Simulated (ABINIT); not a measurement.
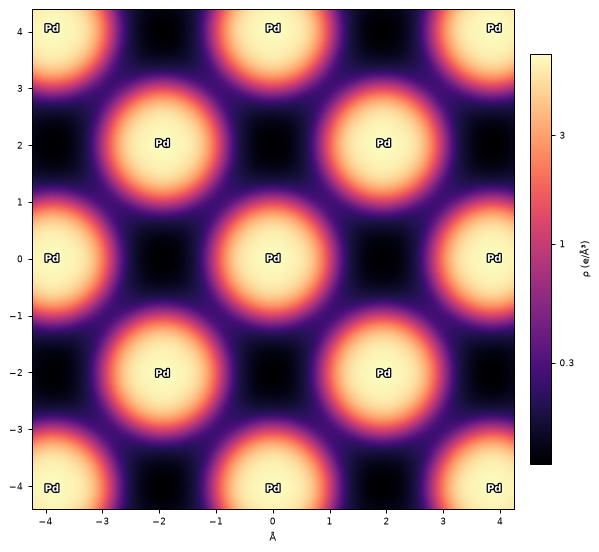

Pd. Valence charge density (pseudo) on the (110) plane of the conventional cell.

Space group I4/mmm; computed pressure about −6 GPa in this cell.

Method: ABINIT, Kohn-Sham DFT of a periodic cell, PBE, JTH PAW PBE v2.0.

Core electrons are frozen (PAW), and the valence fields are smoothed inside the atomic spheres.

```yaml
crystal:
  lattice:
    - [2.02436, -2.02436, 0.00000]
    - [2.02436, 2.02436, 0.00000]
    - [0.00000, 0.00000, 3.89300]
  atoms:
    - { symbol: Pd, position: [0.00000, 0.00000, 0.00000] }
    - { symbol: Pd, position: [0.50000, 0.50000, 0.50000] }
```

**What do the fields say about this system?**

- The plane passes through Pd nuclei.
- Pd–Pd (2.81 Å): ρ is about 0.27 e/Å³ halfway.
- Between the atoms the lowest density in this plane is 0.11 e/Å³.

Run time: the PBE single point behind this took 76 s on one thread of Arm Neoverse V1. Launch command: `abinit run.abi > log 2>&1`. The host was shared with other jobs, which can slow a run.
